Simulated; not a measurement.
# Relaxation around Be on the Li site in LiF

Be on the Li site in LiF, a crystal with space group Fm3̄m: charge state −1, in a supercell of 54 atoms. The atoms were relaxed with PBEsol.

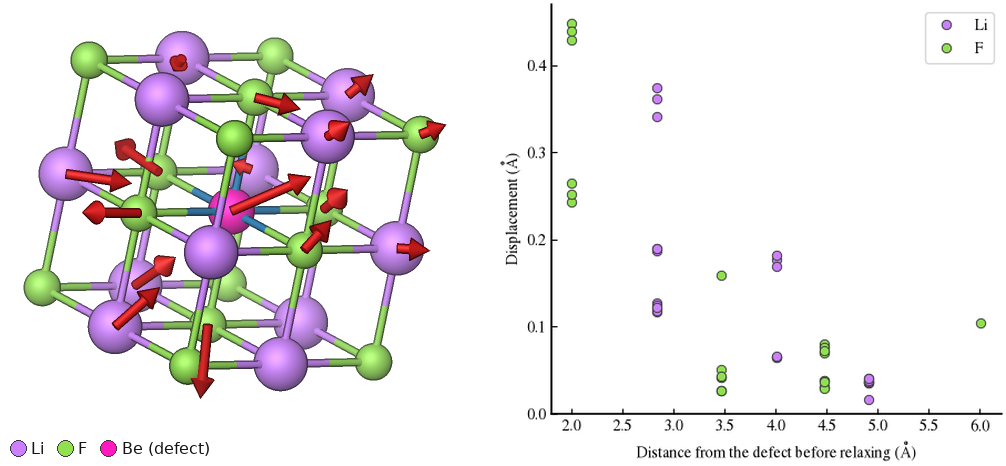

Left: the surroundings of the defect before relaxing, with arrows 3 times as long as the displacements. Right: how far each other atom moves.

The nearest neighbours of the Be atom are six F. Some of them move toward it and others away: F from 2.00 Å to 1.71–2.75 Å. Seven Li from farther out come as near as that, 2.62–2.87 Å away. Be itself leaves the site's centre by 0.50 Å. The largest displacement of another atom is 0.45 Å; beyond 4.2 Å, half the shortest distance between a defect and its periodic image, no atom moves by more than 0.11 Å.

Measured cost: 35 s on 4 threads of Arm Neoverse V1, shared host (relaxation of atoms, PBEsol, Li26BeF27, 54 atoms, charge -1, k-mesh 1×1×1, cutoff 420 eV).
